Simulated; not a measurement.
# How the atoms sit in Be

Be (space group Im3̄m, No. 229); a = 2.493 Å. Cell and atoms were relaxed with PBEsol.

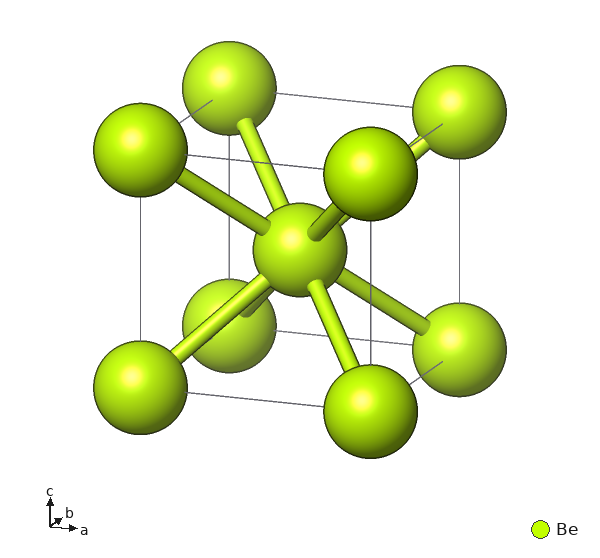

An atom on a face belongs half to this cell, one on an edge a quarter and one at a corner an eighth, since the neighbouring cells share it. That gives:

| element | place | drawn | share of each | atoms |
| --- | --- | --- | --- | --- |
| Be | at a corner | 8 | 1/8 | 1 |
| Be | inside | 1 | 1 | 1 |

So the cell holds 2 Be.

Its volume is 15.49 Å³ and the atoms in it weigh 18.02 u, so the density is 18.02 × 1.6605 / 15.49 = 1.93 g/cm³.

This is not the usual form of Be, which has the space group P6₃/mmc.

Cost of the run (cell relaxation, PBEsol, Be, 1 atom, k-mesh 24×24×24, cutoff 420 eV): 1.3 s of wall time on 4 threads of Arm Neoverse V2, shared host.
